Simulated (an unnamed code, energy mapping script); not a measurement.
# EuO: J from the energies of magnetic orders, part 2 of 2

How strongly do the moments of EuO couple under PBEsol+U (6 eV)? The plan is to run several orders and fit a Heisenberg model.

PBEsol with U = 6 eV on Eu f, ortho-atomic projectors; plane waves, U on orthogonalised atomic orbitals unless named otherwise, collinear spin, no spin–orbit coupling.

So far. Step 10 (Order 9: parallel, cell E of 6 atoms): The run ends ferromagnetic. For each magnetic atom its energy differs from the parallel run of the first cell by -0.08 meV, an error that one common reference would have brought in. Step 11 (Run 10 (uncompensated ++−; cell E, 6 atoms)): The run ends ferrimagnetic, 15.54 meV a magnetic atom above the parallel order of its cell.

### 12. Order 11: parallel, cell F of 8 atoms

The input, input.yaml:

```yaml
crystal:
  lattice:
    - [0.0, 2.57195, 2.57195]
    - [0.0, 2.57195, -2.57195]
    - [-10.2878, 0.0, 0.0]
  atoms:
    - { symbol: Eu, position: [0.0, 0.0, 0.0], spin: 7.0 }
    - { symbol: Eu, position: [0.0, 0.0, 0.5], spin: 7.0 }
    - { symbol: Eu, position: [0.5, 0.5, 0.25], spin: 7.0 }
    - { symbol: Eu, position: [0.5, 0.5, 0.75], spin: 7.0 }
    - { symbol: O, position: [0.0, 0.0, 0.75] }
    - { symbol: O, position: [0.0, 0.0, 0.25] }
    - { symbol: O, position: [0.5, 0.5, 0.0] }
    - { symbol: O, position: [0.5, 0.5, 0.5] }
magnetization:
  spin_polarized: true
kpoints:
  mp_grid: { grid: [8, 8, 3] }
hamiltonian:
  xc: pbesol
  hubbard:
    sites:
      - { species: Eu, l: f, u_eff: 6.0 }
      - { site: 0, l: f, u_eff: 6.0, starting_ns: [{ spin: up, occupation_matrix: eu1_major }, { spin: down, occupation_matrix: eu1_minor }] }
      - { site: 1, l: f, u_eff: 6.0, starting_ns: [{ spin: up, occupation_matrix: eu1_major }, { spin: down, occupation_matrix: eu1_minor }] }
      - { site: 2, l: f, u_eff: 6.0, starting_ns: [{ spin: up, occupation_matrix: eu1_major }, { spin: down, occupation_matrix: eu1_minor }] }
      - { site: 3, l: f, u_eff: 6.0, starting_ns: [{ spin: up, occupation_matrix: eu1_major }, { spin: down, occupation_matrix: eu1_minor }] }
    projectors: ortho-atomic
    occupation_matrices:
      eu1_major:
        matrix:
          - [0.987, 0.0, 0.0, 0.0, 0.0, 0.0, 0.0]
          - [0.0, 0.991, 0.0, 0.0, 0.0, 0.003, 0.0]
          - [0.0, 0.0, 0.991, 0.0, 0.0, 0.0, -0.003]
          - [0.0, 0.0, 0.0, 0.993, 0.0, 0.0, 0.0]
          - [0.0, 0.0, 0.0, 0.0, 0.986, 0.0, 0.0]
          - [0.0, 0.003, 0.0, 0.0, 0.0, 0.989, 0.0]
          - [0.0, 0.0, -0.003, 0.0, 0.0, 0.0, 0.989]
      eu1_minor:
        matrix:
          - [0.005, 0.0, 0.0, 0.0, 0.0, 0.0, 0.0]
          - [0.0, 0.003, 0.0, 0.0, 0.0, -0.001, 0.0]
          - [0.0, 0.0, 0.003, 0.0, 0.0, 0.0, 0.001]
          - [0.0, 0.0, 0.0, 0.002, 0.0, 0.0, 0.0]
          - [0.0, 0.0, 0.0, 0.0, 0.001, 0.0, 0.0]
          - [0.0, -0.001, 0.0, 0.0, 0.0, 0.004, 0.0]
          - [0.0, 0.0, 0.001, 0.0, 0.0, 0.0, 0.004]
scf:
  occupations: { method: fermi_dirac, width: 0.05 }
output:
  eigenvalues: true
```

Launch:

```sh
> dft run input.yaml --threads 8 --pin off --max-ram 61440MiB --backend cuda --events-out ev --progress --plain --runs-dir out --max-vram 78GiB
```

It took 4.2 s on 1 × NVIDIA GB200 with 8 threads of Arm Neoverse V2, shared host; peak memory 1.2 GiB; 19 s of CPU time.

The run ends ferromagnetic. For each magnetic atom its energy differs from the parallel run of the first cell by 0.24 meV, an error that one common reference would have brought in.

### 13. Compensated +−+− start in cell F (8 atoms)

This order reverses 4 of the 12 neighbours at 3.64 Å, 2 of the 6 neighbours at 5.14 Å and 16 of the 24 neighbours at 6.30 Å, counted for an average magnetic atom.

Edit input.yaml of step 12 so:

```diff
@@ -7,5 +7,5 @@
     - { symbol: Eu, position: [0.0, 0.0, 0.0], spin: 7.0 }
-    - { symbol: Eu, position: [0.0, 0.0, 0.5], spin: 7.0 }
+    - { symbol: Eu, position: [0.0, 0.0, 0.5], spin: -7.0 }
     - { symbol: Eu, position: [0.5, 0.5, 0.25], spin: 7.0 }
-    - { symbol: Eu, position: [0.5, 0.5, 0.75], spin: 7.0 }
+    - { symbol: Eu, position: [0.5, 0.5, 0.75], spin: -7.0 }
     - { symbol: O, position: [0.0, 0.0, 0.75] }
@@ -24,5 +24,5 @@
       - { site: 0, l: f, u_eff: 6.0, starting_ns: [{ spin: up, occupation_matrix: eu1_major }, { spin: down, occupation_matrix: eu1_minor }] }
-      - { site: 1, l: f, u_eff: 6.0, starting_ns: [{ spin: up, occupation_matrix: eu1_major }, { spin: down, occupation_matrix: eu1_minor }] }
+      - { site: 1, l: f, u_eff: 6.0, starting_ns: [{ spin: up, occupation_matrix: eu1_minor }, { spin: down, occupation_matrix: eu1_major }] }
       - { site: 2, l: f, u_eff: 6.0, starting_ns: [{ spin: up, occupation_matrix: eu1_major }, { spin: down, occupation_matrix: eu1_minor }] }
-      - { site: 3, l: f, u_eff: 6.0, starting_ns: [{ spin: up, occupation_matrix: eu1_major }, { spin: down, occupation_matrix: eu1_minor }] }
+      - { site: 3, l: f, u_eff: 6.0, starting_ns: [{ spin: up, occupation_matrix: eu1_minor }, { spin: down, occupation_matrix: eu1_major }] }
     projectors: ortho-atomic
```

The job ended after 3.9 s (1 × NVIDIA GB200 with 8 threads; peak memory 1.3 GiB; 21 s of CPU time).

The run ends antiferromagnetic, 13.83 meV a magnetic atom above the parallel order of its cell.

### 14. From energies to couplings

Each energy difference is a sum of couplings weighted by the pairs that the order reverses. A few near shells are fitted to the differences by least squares. Energies are those extrapolated to zero occupation width, not the free energies F.

The orders that converged (zero: parallel moments in the same cell):

```
                      order  atoms  energy (meV a magnetic atom)  moments (μB)  moments kept as typed  opposed neighbours at 3.64, 5.14, 6.30 Å
         parallel in cell A      4                          0.00          6.76                    yes                                   0, 0, 0
   compensated +− in cell A      4                         22.63          6.75                    yes                                  6, 6, 12
         parallel in cell B      4                          0.00          6.76                    yes                                   0, 0, 0
   compensated +− in cell B      4                         23.73          6.74                    yes                                  8, 0, 16
         parallel in cell C      6                          0.00          6.76                    yes                                   0, 0, 0
uncompensated ++− in cell C      6                         17.06  6.74 to 6.75                    yes                            5.33, 1.33, 16
         parallel in cell D      6                          0.00          6.76                    yes                                   0, 0, 0
uncompensated ++− in cell D      6                         22.06  6.74 to 6.75                    yes                             6.67, 2.67, 8
         parallel in cell E      6                          0.00          6.76                    yes                                   0, 0, 0
uncompensated ++− in cell E      6                         15.54          6.75                    yes                                  4, 4, 12
         parallel in cell F      8                          0.00          6.76                    yes                                   0, 0, 0
 compensated +−+− in cell F      8                         13.83          6.75                    yes                                  4, 2, 16
```

Couplings from the energies, with E = −Σ J e·e over ordered pairs:

```
 pair  distance (Å)  neighbours  J (meV)
Eu–Eu          3.64          12     1.46
Eu–Eu          5.14           6    0.414
Eu–Eu          6.30          24  0.00834
Eu–Eu          7.28          12   0.0155
```

Adding the shell at 8.13 Å gives 1.4, 0.40, 0.0054, 0.019 and 0.014 meV and a mean-field temperature of 158 K.

In mean field these couplings order at 158 K, at q = 0 (the pattern repeats with the chemical cell).

### 15. Monte Carlo

Mean field ignores fluctuations and overstates the ordering temperature, so the model is also sampled. The heat capacity peaks where order sets in.

Classical unit spins with these couplings on 8×8×8 copies of a cell that holds the lowest order (512 spins), heat-bath sweeps, cooled from random directions, 400 sweeps to settle and 1200 measured at each temperature.

```
T (K)  order along the lowest pattern  net moment  heat capacity (k_B a spin)
 19.0                            0.95        0.95                        1.00
 32.4                            0.91        0.91                        1.09
 52.6                            0.85        0.85                        1.24
 66.1                            0.80        0.80                        1.20
 79.6                            0.75        0.75                        1.28
 99.8                            0.65        0.65                        1.50
  113                            0.55        0.55                        2.03
  120                            0.48        0.48                        2.20
  127                            0.40        0.40                        2.07
  140                            0.22        0.22                        1.08
  160                            0.12        0.12                        0.37
  174                            0.10        0.10                        0.24
```

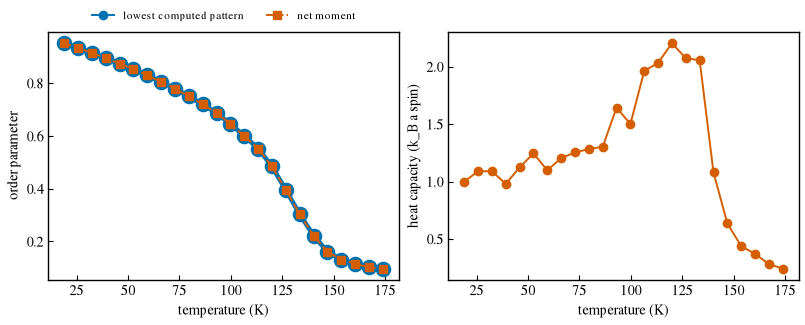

Order parameter and heat capacity against temperature.

The smoothed heat capacity peaks at 122 K.

### 16. Outcome

- lowest order tried: parallel
- largest fitted value, Eu–Eu at 3.64 Å: 1.46 meV
- ordering temperature, mean field: 158 K
- heat-capacity peak, Monte Carlo: 122 K

Of the orders tried, EuO prefers parallel moments under PBEsol+U (6 eV), and the heat capacity of the fitted model peaks near 122 K (Monte Carlo, classical spins). The largest fitted coupling is the Eu–Eu pair at 3.64 Å, ferromagnetic at 1.5 meV, across a ligand at about 90°. The orders also reverse pairs at 8.13 Å, which are not fitted, so the fitted values hold their part too. With 6 differences for 4 couplings the fit misses by 0.20 meV at most, a small part of the spread. In the fitted orders moments change by up to 0.24 % against the parallel run of the same cell, so their size stays put. Monte Carlo puts the peak at 0.77 of the mean-field temperature, since mean field leaves out fluctuations. In tests on simple cubic and body-centred models such peaks lay 5 to 6 % under the bulk value. The parallel order holds 7 μB a magnetic atom, spin 3.5; the common factor (S+1)/S would raise the classical 122 K to 156 K, a correction that often overshoots. The classical value and the one scaled by (S+1)/S differ by a factor of 1.3, so closeness of either to the measured temperature is partly a matter of convention.

Computed beside measured:

```
                             quantity  measured  PBEsol+U (6 eV), Monte Carlo  PBEsol+U (6 eV), Monte Carlo × (S+1)/S
ordering temperature (spin model) (K)        69                 122 (+76.1 %)                          156 (+126.4 %)
```

Measured values from arxiv:1103.0980 (2011).

How well it matches: The ordering temperature is off by +76.1 % at PBEsol+U (6 eV), Monte Carlo: a clear miss. No cell relaxation is part of this session.

[Logs and program files are shortened in this print: banners, set-up blocks, solver, clock and traceback lines can be left out without a mark of their own.]

[Logs are printed without paths, hosts, clocks, repeated set-up lines and the standing remarks that a program may print on its own settings, such as how far it seeks lower states.]

[Hosts, paths, dates, database ids (printed as entryN), source tags and the programs' standing remarks are cut or masked in the printed files.]

[Where a cell is said to come from a database of computed structures, the database is the Materials Project.]
